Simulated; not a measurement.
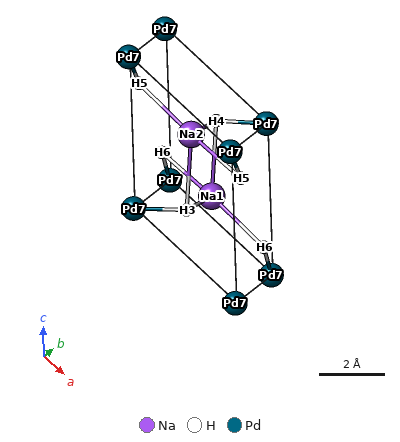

**Figure 1.** The structure (ball-and-stick view of the reduced cell, seen slightly off an axis; atoms are numbered from 1 in the order of the input). An atom can appear more than once, as a periodic image.

# Run report: Na2PdH4, single-point calculation

System: Na2PdH4 (P1, 7 atoms in the cell).
Method: DFT PBE, scalar-relativistic, plane waves, PAW, no spin polarisation.

The structure derives from a Materials Project entry. Figures and captions count atoms from 1; the log counts them from 0 in places.

**Input**
```yaml
crystal:
  lattice:
    - [-2.63693706, 2.63693706, 3.24321696]
    - [2.63693706, -2.63693706, 3.24321696]
    - [2.63693706, 2.63693706, -3.24321696]
  atoms:
    - { symbol: Na, position: [0.75, 0.25, 0.5] }
    - { symbol: Na, position: [0.25, 0.75, 0.5] }
    - { symbol: H, position: [0.22018335, 0.22018335, 0.44036671] }
    - { symbol: H, position: [0.77981664, 0.77981664, 0.55963329] }
    - { symbol: H, position: [0.22018336, 0.77981664, 0.0] }
    - { symbol: H, position: [0.77981664, 0.22018336, 0.0] }
    - { symbol: Pd, position: [-0.0231022485, -0.0047699653, -0.0067505407] }
basis:
  ecutwfc: 420
  fft_grid_basis: typed
kpoints:
  mp_grid: { grid: [10, 10, 10] }
hamiltonian:
  xc: pbe
  pseudopotentials: { kind: paw }
scf:
  occupations: { method: gaussian, width: 0.05 }
output:
  forces: true
  stress: true
  eigenvalues: true
  bader: true
  write_density: true
  volumetric_format: npy
```

Hardware: 2 threads of Arm Neoverse N1, 98 GiB of memory available, shared host.

Run as:
```bash
dft run input.yaml --threads 2 --pin off --max-ram 4096MiB --backend cpu --events-out ev --progress --plain --runs-dir out
```

**Log**
```
Engine: dft, aarch64-unknown-linux-gnu
Pseudopotentials: kind: paw
Pseudopotential: Na, paw, valence charge 9, recommended cutoff 420 eV (normal), Na.paw
Pseudopotential: H, paw, valence charge 1, recommended cutoff 420 eV (normal), H.paw
Pseudopotential: Pd, paw, valence charge 18, recommended cutoff 420 eV (normal), Pd.paw
Functional definition: PBE
  parameter kappa = 0.804
  parameter beta = 0.06672455060314922
  exchange = pbe_x(kappa = kappa, mu = beta*pi^2/3)
  correlation = pbe_c(beta = beta)
Crystal: 7 atoms, lattice volume = 90.206 Å³
Basis set: ecut = 420 eV, 1771 PW (Γ), exchange–correlation on 72×72×72 points (8 copies of the dense FFT grid, shifted against one another)
Bands: 27, of which v1, the nominal top of the filled ones, is band 20 counted from 1 (19 counted from 0)
Symmetry: 1 space group operations
Space group: P1 (ITA 1), of the structure as read, at distance tolerance 4.5e-5 Å
k-points: 504 of 1000 (time reversal used)
Non-local potential: Na, projectors of the file, l = 0: 3, l = 1: 2, l = 2: 1
Non-local potential: H, projectors of the file, l = 0: 2, l = 1: 1
Non-local potential: Pd, projectors of the file, l = 0: 2, l = 1: 2, l = 2: 2, l = 3: 1
PAW form: soft (Blöchl's): semilocal exchange-correlation on the pseudo side does not see the compensation charge
PAW one-centre angular grid: Na, 110 points (default); XC on 64 Gauss nodes
PAW one-centre angular grid: H, 110 points (default); XC on 64 Gauss nodes
PAW one-centre angular grid: Pd, 590 points (default); XC on 64 Gauss nodes
Initial density: superposition of atomic densities (neutral atoms: chi_scale 0, normalization atom), corrected by the library's trained network
Initial wavefunctions: pseudopotential atomic-orbital guess
Functional: x = pbe(κ = 0.804, μ = 0.2195149727645171), c = pbe(β = 0.06672455060314922)
SCF iter   1: F=—  HF=-10010.880879 eV  |F-HF|=—  |Δ(HF+E_count)|=         —  Δρ=1.14e-3  dr2=7.71e-4  ethr=1.77e-3  ⟨swp⟩=6.0  Hψ=60130  notcnv=0  defer=138
preconditioner: auto → none  [insulator: Δε(μ)=2.290 eV  Ē_g=9.343 eV  σ=0.050 eV  W_gap=1.00  n_scr=14 (ndim 8)  ℏωp=15.6 eV  f_vac=0.104  D(μ)=0.00/eV (n_scr^D=0)  ε∞_Penn≈3.8]
SCF iter   2: F=—  HF=-10010.881827 eV  |F-HF|=—  |Δ(HF+E_count)|=   9.48e-4  Δρ=5.83e-4  dr2=2.17e-4  ethr=1.93e-6  ⟨swp⟩=2.2  Hψ=26406  notcnv=0  defer=281
SCF iter   3: F=—  HF=-10010.882099 eV  |F-HF|=—  |Δ(HF+E_count)|=   2.72e-4  Δρ=5.03e-4  dr2=2.79e-4  ethr=5.44e-7  ⟨swp⟩=2.0  Hψ=18240  notcnv=0  defer=32
automatic band count: iteration 3 solves 26 bands in place of 27: the levels show a gap, and the empty bands left out lie too high to hold charge; the band table lists the bands solved (type scf.n_extra_bands for more)
SCF iter   4: F=—  HF=-10010.882102 eV  |F-HF|=—  |Δ(HF+E_count)|=   3.24e-6  Δρ=9.28e-5  dr2=4.10e-6  ethr=5.44e-7  ⟨swp⟩=2.0  Hψ=16630  notcnv=0  defer=32
SCF iter   5: F=—  HF=-10010.882091 eV  |F-HF|=—  |Δ(HF+E_count)|=   1.17e-5  Δρ=2.65e-5  dr2=4.79e-7  ethr=1.03e-8  ⟨swp⟩=2.0  Hψ=19895  notcnv=0  defer=32
SCF iter   6: F=-10010.882093 eV  HF=-10010.882092 eV  |F-HF|=6.97e-8  |Δ(HF+E_count)|=   1.66e-6  Δρ=5.63e-6  dr2=2.21e-8  ethr=2.50e-10  ⟨swp⟩=8.0  Hψ=53464  notcnv=0
SCF 1 converged in 6 iterations: F = -10010.882093 eV  dr2 = 2.21e-8
  greatest PAW one-centre occupation: 0.999 electrons in one spin orbital (limit 2), on the Na atom at site 1 (counted from 0), in its partial waves of l = 0
```

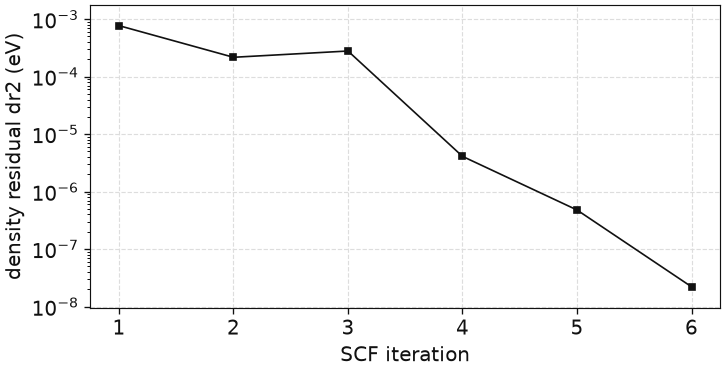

**Figure 2.** Convergence of the self-consistent field: density residual dr2 against the SCF iteration. The residual falls almost steadily, with no more than small rises.

```
SCF converged after 6 iterations
Free energy (F): -10010.882093 eV
Harris-Foulkes:  -10010.882092 eV  (|F-HF|=6.97e-8)
Internal energy: -10010.882093 eV  (E = F + TS)
E sigma→0 (E₀):  -10010.882093 eV
Fermi energy:    3.808967 eV
--- Per-component energies (eV) ---
  E_band       = -846.407338
  E_kinetic    = 811.075615
  E_local      = -6000.479594  (includes V_loc(G=0)·N_el)
  E_nonlocal   = 450.163109
  E_hartree    = 2331.781053
  E_xc         = -284.247621
  E_vxc        = -360.347990  (∫ρ·V_xc dr)
  E_paw        = -4277.499375  (= ΣΔE_a)
  E_vpaw       = -410.371406  (= ΣTr[D̂ρ^β])
  E_aug_tail   = -0.004819  (compensation charges beyond the density's cutoff)
  E_ewald      = -3041.670459
  E_smearing   = -0.000000  (= −TS)
  E_closure    = -0.000000  (closes the sum)
  Σ components = -10010.882093   (vs F -10010.882093, Δ=0.00e0)
--- Forces (eV/Å), atoms counted from 1 ---
  atom   1  Na     0.01988840    -0.02723445    -0.03608054
  atom   2  Na     0.01241678    -0.04356720    -0.03861139
  atom   3  H      0.01484011    -0.21700130    -0.12325639
  atom   4  H     -0.12381298    -0.34408899    -0.10552149
  atom   5  H      0.27658283    -0.36378449    -0.13411150
  atom   6  H      0.56889036    -0.64384599    -0.08459031
  atom   7  Pd    -0.76876394     1.63944147     0.52217448
  max |Σ_I F_I| component: 8.09e-5 eV/Å
--- Stress (GPa, compression-positive) ---
        1.830281      -0.222864       0.070849
       -0.222864       1.680605      -0.149825
        0.070849      -0.149825       1.147644
  P = ⅓ Tr σ = 1.5528 GPa (15.528 kbar)
--- Band table (eV; the first three rows and the last of 504) ---
  k-point 0: bands = ["-80.3472", "-47.4201", "-47.4144", "-46.2811", "-46.2684", "-45.6637", "-19.3759", "-19.3445", "-19.3444", "-19.3347", "-19.3345", "-19.3030", "-2.6225", "-1.5174", "1.1640", "1.5197", "1.5404", "1.8024", "2.2499", "2.2946", "8.0956", "9.4552", "10.1266", "10.3807", "11.1007", "11.1084"]
  k-point 1: bands = ["-80.3472", "-47.4201", "-47.4145", "-46.2811", "-46.2684", "-45.6637", "-19.3762", "-19.3446", "-19.3426", "-19.3369", "-19.3345", "-19.3029", "-2.5401", "-1.5288", "1.1562", "1.4677", "1.5286", "1.7007", "2.2210", "2.4034", "7.7773", "8.9752", "10.3120", "10.5429", "10.8458", "11.2461"]
  k-point 2: bands = ["-80.3472", "-47.4200", "-47.4146", "-46.2811", "-46.2683", "-45.6637", "-19.3771", "-19.3450", "-19.3430", "-19.3376", "-19.3342", "-19.3025", "-2.3070", "-1.5569", "1.0806", "1.2971", "1.4970", "1.6852", "2.1279", "2.5172", "7.0605", "8.2469", "10.3739", "10.6796", "11.0165", "11.4167"]
  k-point 503: bands = ["-80.3472", "-47.4188", "-47.4158", "-46.2812", "-46.2685", "-45.6636", "-19.3847", "-19.3555", "-19.3553", "-19.3265", "-19.3265", "-19.2998", "-1.7030", "-1.3380", "0.9411", "1.2626", "1.3654", "1.8329", "1.8449", "2.6678", "4.9500", "7.1931", "8.4034", "8.9500", "13.2903", "13.3032"]
--- Bader charges: 7 sites ---
  site symbol  charge [e]  shift [e]
     0     Na      0.8327     0.0000
     1     Na      0.8327     0.0000
     2      H     -0.3837     0.0004
     3      H     -0.3624     0.0008
     4      H     -0.4008     0.0005
     5      H     -0.3427     0.0012
     6     Pd     -0.1758     0.0029
  estimated error of the sums over rays = 4.8e-4 e
```

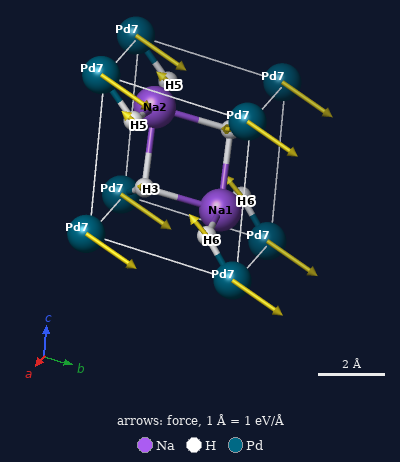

**Figure 3.** Forces on the atoms as yellow arrows (ball-and-stick view of the reduced cell, seen slightly off an axis; atoms are numbered from 1 in the order of the input); the smallest are left out. The largest act on Pd7 (1.88 eV/Å); H6 (0.86 eV/Å). The geometry is not a stationary point of this energy.

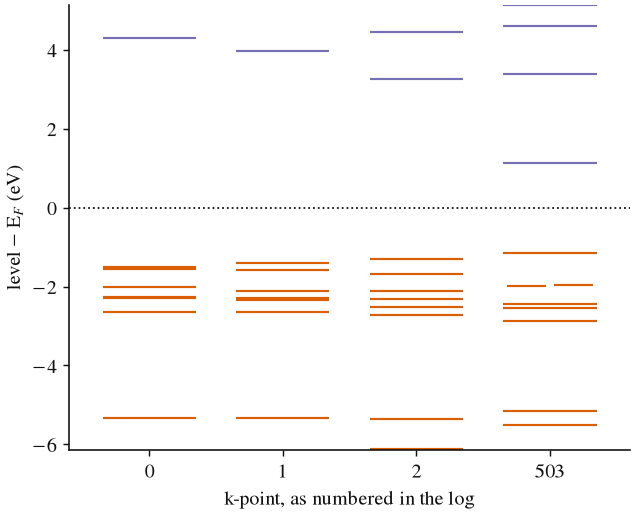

**Figure 4.** Kohn–Sham levels near the Fermi level (dotted) at the few k-points that the log prints; levels within 0.02 eV of each other stand side by side. Among these points the highest filled and lowest empty levels are 2.28 eV apart, which is the gap on the mesh.

**Summary**

```csv
quantity,value
outcome,converged
space group (tolerance 0.01 Å),P1 (1)
electrons treated,40
free energy,−10010.8821 eV
Fermi energy,3.809 eV
gap on the k-point mesh,2.28 eV
pressure,1.55 GPa
largest force (length of the vector),1.885 eV/Å
wall time,2.2 min (CPU time 4.3 min)
peak memory,1.2 GiB
```
